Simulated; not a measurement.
# SiAsH₅: a spread of methods and bases

How do the results and run time of SiAsH₅ respond when the settings are drawn wide?

Computed with an electronic-structure code, Gaussian basis. Level: the settings change from run to run.

## (1) The relaxed structure

The structure was relaxed beforehand with PBE0-D4 in a triple-zeta def2 set.

7 atoms, charge 0, spin multiplicity 1.

Atoms are counted from 1 here; the program's logs count them from 0.

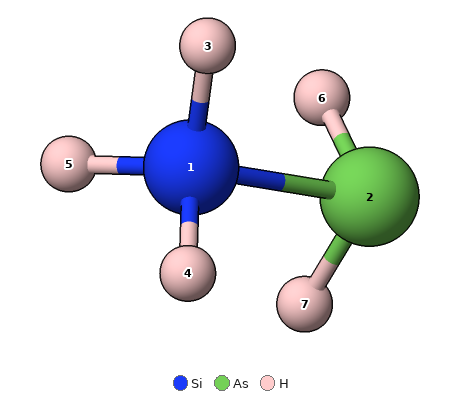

The structure; silicon blue, arsenic green, hydrogen pink; atoms are numbered from 1 in the order of the file.

## (2) wB97/def2-mTZVPP

Set apart from the defaults: atoms shaken by 0.08 Å.

Contents of in.yaml:

```yaml
crystal:
  periodic: [false, false, false]
  atoms:
    - {symbol: Si, position_ang: [-0.547665, -0.622900, -0.412738]}
    - {symbol: As, position_ang: [1.121717, 0.199556, 1.311277]}
    - {symbol: H, position_ang: [-1.860030, -0.578417, 0.258734]}
    - {symbol: H, position_ang: [-0.286485, -2.016018, -0.892690]}
    - {symbol: H, position_ang: [-0.645535, 0.225679, -1.617154]}
    - {symbol: H, position_ang: [0.530698, 1.669910, 1.189037]}
    - {symbol: H, position_ang: [2.013484, 0.516834, 0.176909]}
basis:
  gaussian: {orbitals: def2-mTZVPP}
hamiltonian: {xc: {name: wB97}}
output: {forces: true}
```

Started as:

```console
$ dft run in.yaml --threads 4 --pin off --events-out ev --progress --plain --max-ram 10444MiB
```

The program printed (excerpt; [...] marks lines left out):

```text
Functional definition: wB97
  name "wB97"
  cite "Chai & Head-Gordon, J. Chem. Phys. 128, 084106 (2008) doi:10.1063/1.2834918"
  cite "Becke, J. Chem. Phys. 107, 8554 (1997) doi:10.1063/1.475007"
[...]
  # The coefficients of nought are those of the uniform gas.
[...]
      + integral(e_c_pw_opposite_spin*poly(b97_u_opposite, 1, cos1, cos2, cos3, cos4))
892 factors; their error is unknown
336 factors; integrals over basis functions are off by at most 9.2e-6 eV
[...]
mean field -68803.89196080 eV, -2528.4963926063 hartree, gradient 3.0e-5 eV, S^2 0.000000; 0 other end points of the search recorded, 0 dependent functions left out
[...]
reference -68803.89195103 eV, -2528.4963922472 hartree; 26, 26 occupied and 62, 62 virtual orbitals, 892 factors
Total energy: -68803.89195103 eV, -2528.4963922472 hartree
Atom 0 at    -0.547665    -0.622900    -0.412738 Å, force     0.597591     0.170043     0.896455 eV/Å
Atom 1 at     1.121717     0.199556     1.311277 Å, force    -1.809480     0.600871    -1.019299 eV/Å
Atom 2 at    -1.860030    -0.578417     0.258734 Å, force    -0.129581    -0.085216     0.050336 eV/Å
Atom 3 at    -0.286485    -2.016018    -0.892690 Å, force     0.109012     0.239214     0.267405 eV/Å
Atom 4 at    -0.645535     0.225679    -1.617154 Å, force     0.184755     0.178366     0.010528 eV/Å
Atom 5 at     0.530698     1.669910     1.189037 Å, force     0.308734    -1.164528     0.219992 eV/Å
Atom 6 at     2.013484     0.516834     0.176909 Å, force     0.738970     0.061251    -0.425416 eV/Å
Dipole moment:     0.004394     0.032855    -0.101599 e Å
```

Run time: 1.7 s. Hardware: 4 threads of Arm Neoverse V1, shared host.

Largest force 2.162 eV/Å, dipole 0.51 D.

## (3) r2SCANh/def2-mTZVP

This run has atoms shaken by 0.08 Å, D3(BJ) dispersion, the search for lower states set to light.

Contents of in.yaml:

```yaml
crystal:
  periodic: [false, false, false]
  atoms:
    - {symbol: Si, position_ang: [-0.645202, -0.436989, -0.325415]}
    - {symbol: As, position_ang: [1.112987, 0.286352, 1.171333]}
    - {symbol: H, position_ang: [-1.835989, -0.745430, 0.118177]}
    - {symbol: H, position_ang: [-0.304139, -1.751290, -0.789217]}
    - {symbol: H, position_ang: [-0.741904, 0.372519, -1.586341]}
    - {symbol: H, position_ang: [0.409549, 1.805234, 1.246416]}
    - {symbol: H, position_ang: [2.141179, 0.558928, 0.171543]}
basis:
  gaussian: {orbitals: def2-mTZVP}
hamiltonian: {xc: {name: r2SCANh}, dispersion: d3bj}
scf: {lower_state_search: light}
output: {forces: true}
```

The command is unchanged.

The program printed (excerpt; [...] marks lines left out):

```text
Warning: the engine holds no damping parameters fitted to this dispersion correction and functional, so the run takes those fitted to r2scanh beside the three-body term, which d3bj leaves out (hamiltonian.dispersion, under Limitations)
Functional definition: r2SCANh
  name "r2SCANh"
  cite "Bursch, Neugebauer, Ehlert & Grimme, J. Chem. Phys. 156, 134105 (2022) doi:10.1063/5.0086040"
  cite "Furness, Kaplan, Ning, Perdew & Sun, J. Phys. Chem. Lett. 11, 8208 (2020) doi:10.1021/acs.jpclett.0c02405"
  cite "Furness, Kaplan, Ning, Perdew & Sun, J. Phys. Chem. Lett. 11, 9248 (2020) doi:10.1021/acs.jpclett.0c03077"
  parent r2scan
[...]
739 factors; integrals over basis functions are off by at most 6.0e-4 eV
[...]
mean field -68798.01163941 eV, -2528.2802947811 hartree, gradient 5.6e-5 eV, S^2 0.000000; 0 other end points of the search recorded, 0 dependent functions left out
[...]
reference -68798.01164990 eV, -2528.2802951665 hartree; 26, 26 occupied and 47, 47 virtual orbitals, 739 factors
Total energy: -68798.04929637 eV, -2528.2816786488 hartree
Atom 0 at    -0.645202    -0.436989    -0.325415 Å, force     4.504337     1.362304    -2.130886 eV/Å
Atom 1 at     1.112987     0.286352     1.171333 Å, force    -2.461518     1.082073     1.322679 eV/Å
Atom 2 at    -1.835989    -0.745430     0.118177 Å, force    -4.367840    -0.377806     2.213423 eV/Å
Atom 3 at    -0.304139    -1.751290    -0.789217 Å, force     0.727119    -0.993143    -0.399669 eV/Å
Atom 4 at    -0.741904     0.372519    -1.586341 Å, force    -0.062789     0.089047     0.342339 eV/Å
Atom 5 at     0.409549     1.805234     1.246416 Å, force     1.120466    -1.642749    -0.222398 eV/Å
Atom 6 at     2.141179     0.558928     0.171543 Å, force     0.540225     0.480274    -1.125488 eV/Å
Dipole moment:    -0.007369     0.089184    -0.036434 e Å
```

Run time: 1.4 s. Hardware: 4 threads of Arm Neoverse V1, shared host.

Largest force 5.166 eV/Å, dipole 0.46 D.

## (4) CAM-B3LYP/def2-TZVP

This run has charge -1, multiplicity 2, restricted open-shell orbitals, density fitting with def2-universal-jkfit, D4 dispersion, the search for lower states set to full.

Contents of in.yaml:

```yaml
crystal:
  periodic: [false, false, false]
  atoms:
    - {symbol: Si, position_ang: [-0.580573, -0.487955, -0.413969]}
    - {symbol: As, position_ang: [0.948529, 0.233906, 1.239525]}
    - {symbol: H, position_ang: [-1.924213, -0.597391, 0.211462]}
    - {symbol: H, position_ang: [-0.158410, -1.833717, -0.882163]}
    - {symbol: H, position_ang: [-0.662159, 0.428001, -1.580857]}
    - {symbol: H, position_ang: [0.419087, 1.660609, 1.183063]}
    - {symbol: H, position_ang: [2.018941, 0.528648, 0.197240]}
basis:
  gaussian: {orbitals: def2-TZVP, fitting: {mean_field: def2-universal-jkfit}}
total_charge: -1
magnetization: {spin_polarized: false, initial_magnetization: 1}
hamiltonian: {xc: {name: CAM-B3LYP}, dispersion: d4}
scf: {lower_state_search: full}
output: {forces: true}
```

Same command.

The program printed (excerpt; [...] marks lines left out):

```text
Functional definition: CAM-B3LYP
  name "CAM-B3LYP"
  cite "Yanai, Tew & Handy, Chem. Phys. Lett. 393, 51 (2004) doi:10.1016/j.cplett.2004.06.011"
  cite "Iikura, Tsuneda, Yanai & Hirao, J. Chem. Phys. 115, 3540 (2001) doi:10.1063/1.1383587"
  cite "Becke, Phys. Rev. A 38, 3098 (1988) doi:10.1103/PhysRevA.38.3098"
  cite "Lee, Yang & Parr, Phys. Rev. B 37, 785 (1988) doi:10.1103/PhysRevB.37.785"
  cite "Vosko, Wilk & Nusair, Can. J. Phys. 58, 1200 (1980) doi:10.1139/p80-159"
[...]
  # Exact exchange under (alpha + beta erf(omega r))/r, Becke's under what is left of 1/r.
[...]
484 factors; integrals over basis functions are off by at most 6.3e-1 eV
484 factors; integrals over basis functions are off by at most 2.4e-6 eV
[...]
mean field -68802.07124181 eV, -2528.4294824177 hartree, gradient 1.3e-5 eV, S^2 0.750000; 11 other end points of the search recorded, 0 dependent functions left out
[...]
reference -68802.07136729 eV, -2528.4294870290 hartree; 27, 26 occupied and 88, 89 virtual orbitals, 484 factors
Total energy: -68802.21629900 eV, -2528.4348131709 hartree
Atom 0 at    -0.580573    -0.487955    -0.413969 Å, force    -1.439465    -0.557819    -1.688544 eV/Å
Atom 1 at     0.948529     0.233906     1.239525 Å, force     1.517945     0.653712     1.711829 eV/Å
Atom 2 at    -1.924213    -0.597391     0.211462 Å, force    -0.006692    -0.005818     0.008065 eV/Å
Atom 3 at    -0.158410    -1.833717    -0.882163 Å, force     0.002341    -0.011195     0.004453 eV/Å
Atom 4 at    -0.662159     0.428001    -1.580857 Å, force    -0.170195    -0.119798    -0.140576 eV/Å
Atom 5 at     0.419087     1.660609     1.183063 Å, force     0.029080     0.031758     0.063640 eV/Å
Atom 6 at     2.018941     0.528648     0.197240 Å, force     0.066986     0.009160     0.041134 eV/Å
Dipole moment:     0.482258     0.207939     0.544109 e Å
```

It took 9.5 s on 4 threads of Arm Neoverse V1, shared host; peak memory 0.39 GiB.

Largest force 2.379 eV/Å.

## (5) PBE0/def2-TZVPD

Set apart from the defaults: charge +1, multiplicity 2, atoms shaken by 0.03 Å, density fitting with cc-pVTZ-jkfit.

Contents of in.yaml:

```yaml
crystal:
  periodic: [false, false, false]
  atoms:
    - {symbol: Si, position_ang: [-0.589387, -0.487463, -0.397220]}
    - {symbol: As, position_ang: [0.968332, 0.236011, 1.208587]}
    - {symbol: H, position_ang: [-1.934929, -0.614058, 0.156912]}
    - {symbol: H, position_ang: [-0.105562, -1.878781, -0.914222]}
    - {symbol: H, position_ang: [-0.647148, 0.442430, -1.585218]}
    - {symbol: H, position_ang: [0.438552, 1.686304, 1.192861]}
    - {symbol: H, position_ang: [1.981156, 0.469812, 0.167154]}
basis:
  gaussian: {orbitals: def2-TZVPD, fitting: {mean_field: cc-pVTZ-jkfit}}
total_charge: 1
magnetization: {spin_polarized: true, initial_magnetization: 1}
hamiltonian: {xc: {name: PBE0}}
output: {forces: true}
```

Launched as before.

The program printed (excerpt; [...] marks lines left out):

```text
Functional definition: PBE0
  name "PBE0"
  cite "Adamo & Barone, J. Chem. Phys. 110, 6158 (1999) doi:10.1063/1.478522"
  cite "Perdew, Burke & Ernzerhof, Phys. Rev. Lett. 77, 3865 (1996) doi:10.1103/PhysRevLett.77.3865"
  parent pbe
[...]
478 factors; integrals over basis functions are off by at most 2.1e-1 eV
[...]
mean field -68779.99341741 eV, -2527.6181373358 hartree, gradient 3.3e-5 eV, S^2 0.755355; 2 other end points of the search recorded, 0 dependent functions left out
[...]
reference -68779.99344678 eV, -2527.6181384152 hartree; 26, 25 occupied and 116, 117 virtual orbitals, 478 factors
Total energy: -68779.99344678 eV, -2527.6181384152 hartree
Atom 0 at    -0.589387    -0.487463    -0.397220 Å, force    -0.968946    -2.722590    -1.590114 eV/Å
Atom 1 at     0.968332     0.236011     1.208587 Å, force    -1.053212     1.308091    -0.723873 eV/Å
Atom 2 at    -1.934929    -0.614058     0.156912 Å, force    -0.150018     0.099613     0.451505 eV/Å
Atom 3 at    -0.105562    -1.878781    -0.914222 Å, force    -0.174986     1.162722     0.616522 eV/Å
Atom 4 at    -0.647148     0.442430    -1.585218 Å, force     0.599420     0.393641     0.593642 eV/Å
Atom 5 at     0.438552     1.686304     1.192861 Å, force     0.482468    -0.320999     0.726355 eV/Å
Atom 6 at     1.981156     0.469812     0.167154 Å, force     1.265275     0.079521    -0.074037 eV/Å
Dipole moment:     0.021817     0.116370    -0.057058 e Å
```

Run time: 2.7 s. Hardware: 4 threads of Arm Neoverse V1, shared host; peak memory 0.25 GiB.

Largest force 3.298 eV/Å, ⟨S²⟩ 0.755.

## (6) revPBE0/pcseg-2

Set apart from the defaults: D3(BJ) with three-body dispersion.

Contents of in.yaml:

```yaml
crystal:
  periodic: [false, false, false]
  atoms:
    - {symbol: Si, position_ang: [-0.580573, -0.487955, -0.413969]}
    - {symbol: As, position_ang: [0.948529, 0.233906, 1.239525]}
    - {symbol: H, position_ang: [-1.924213, -0.597391, 0.211462]}
    - {symbol: H, position_ang: [-0.158410, -1.833717, -0.882163]}
    - {symbol: H, position_ang: [-0.662159, 0.428001, -1.580857]}
    - {symbol: H, position_ang: [0.419087, 1.660609, 1.183063]}
    - {symbol: H, position_ang: [2.018941, 0.528648, 0.197240]}
basis:
  gaussian: {orbitals: pcseg-2}
hamiltonian: {xc: {name: revPBE0}, dispersion: d3bjatm}
output: {forces: true}
```

Same command.

The program printed (excerpt; [...] marks lines left out):

```text
Functional definition: revPBE0
  name "revPBE0"
  cite "Zhang & Yang, Phys. Rev. Lett. 80, 890 (1998) doi:10.1103/PhysRevLett.80.890"
  cite "Adamo & Barone, J. Chem. Phys. 110, 6158 (1999) doi:10.1063/1.478522"
  cite "Perdew, Burke & Ernzerhof, Phys. Rev. Lett. 77, 3865 (1996) doi:10.1103/PhysRevLett.77.3865"
[...]
959 factors; their error is unknown
[...]
mean field -68796.26853758 eV, -2528.2162369705 hartree, gradient 5.6e-5 eV, S^2 0.000000; 0 other end points of the search recorded, 0 dependent functions left out
[...]
reference -68796.26858567 eV, -2528.2162387377 hartree; 26, 26 occupied and 121, 121 virtual orbitals, 959 factors
Total energy: -68796.55539111 eV, -2528.2267786433 hartree
Atom 0 at    -0.580573    -0.487955    -0.413969 Å, force    -0.060354    -0.034407    -0.056910 eV/Å
Atom 1 at     0.948529     0.233906     1.239525 Å, force     0.041443     0.016324     0.046630 eV/Å
Atom 2 at    -1.924213    -0.597391     0.211462 Å, force    -0.001778     0.002248     0.002988 eV/Å
Atom 3 at    -0.158410    -1.833717    -0.882163 Å, force     0.003994    -0.001739     0.000340 eV/Å
Atom 4 at    -0.662159     0.428001    -1.580857 Å, force     0.003576     0.002419     0.001975 eV/Å
Atom 5 at     0.419087     1.660609     1.183063 Å, force    -0.005239     0.015620     0.009989 eV/Å
Atom 6 at     2.018941     0.528648     0.197240 Å, force     0.018357    -0.000464    -0.005013 eV/Å
Dipole moment:    -0.009961     0.049327    -0.072714 e Å
```

Wall time 1.4 s (4 threads of Arm Neoverse V1, shared host); peak memory 0.3 GiB.

Largest force 0.090 eV/Å, dipole 0.42 D.

[end of part 1 of 2]
